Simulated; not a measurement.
# Unfolded bands of NbPd₃

NbPd₃ (space group I4/mmm, No. 139), a = 3.870 Å and c = 7.960 Å. Its primitive cell is four times as large as that of a simpler lattice with one atom a cell, if the elements that take turns on its sites are counted as one. The map shows how much of each wave vector k of the small cell the states hold. For this picture levels are drawn 160 meV wide (full width at half height); bright means much weight. Taken from an LDA calculation by the program (a plane-wave cutoff of 420 eV and 12 × 12 × 12 k-points). Zero is the Fermi level. Labels are those of the small cell's zone, taken as ideal and cubic; the true cell departs from that a little, so points that a cubic lattice makes alike can differ here.

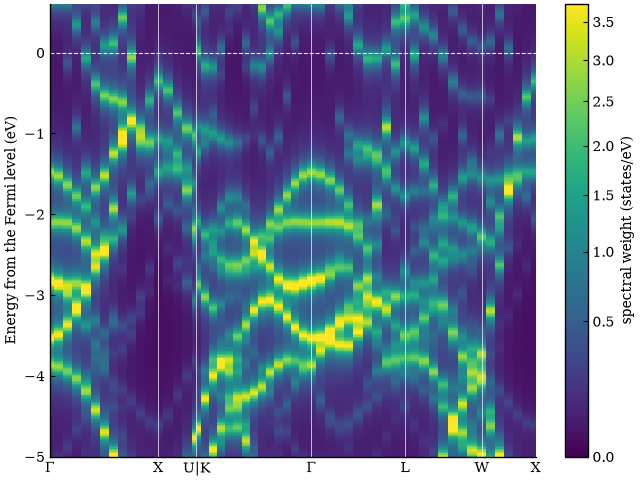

Levels that hold at least 0.8 of a state, those at one energy counted together, carry 16 % of the filled weight down to −5.0 eV, fragments under one half 44 %. Parts of the simple lattice's bands survive, others are split by the order. Deeper bands aren't counted, and may be mixed less or more.

## Exercises

1. Why are some of the bands faint?

## Answers

1. The true cell is four times as large, so four wave vectors of the small cell fold onto one, and the order mixes their states. A state's shares over them add up to one. A state that is faint here has its weight at the others.

At this cell the functional itself gives a pressure of −4 GPa. Spin–orbit coupling is left out.

Measured cost: 39 s on 2 threads of Arm Neoverse V1, shared host (SCF, states at listed k-points, bands and DOS, LDA, NbPd3, 4 atoms, k-mesh 12×12×12, cutoff 420 eV, dense mesh 18×18×18).
